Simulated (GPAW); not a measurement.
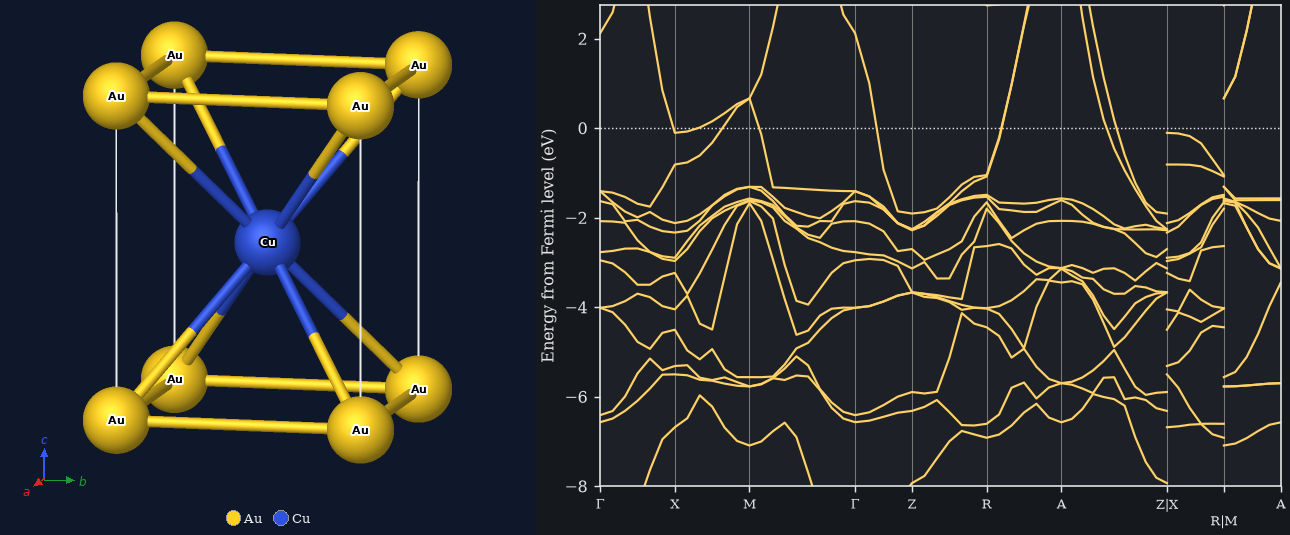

Band structure, beside the structure. Energies are counted from the Fermi level.

Structure: AuCu, space group P4/mmm, 2 atoms in the cell; a = 2.811 Å, c = 3.685 Å (tetragonal axes).

GPAW 26.7.0; PBEsol, PAW data sets generated in the run's folder for this functional, no spin polarisation, no spin-orbit coupling, 9×9×7 k mesh, 600 eV cutoff, Fermi-Dirac smearing of 0.05 eV.

**Metal, semiconductor or insulator?**

A metal: 2 bands cross the Fermi level along this path.

Spin-orbit coupling is left out, which matters for Au. The k mesh is thin for a metal, so its Fermi level is uncertain. Bands are joined in order of energy, so crossings between the computed points show as kinks or gaps.

Cost: the PBEsol band structure behind this (2 atoms in its input) took 34 s of wall time on one thread of Arm Neoverse V2. The host was shared, so the time is rough.
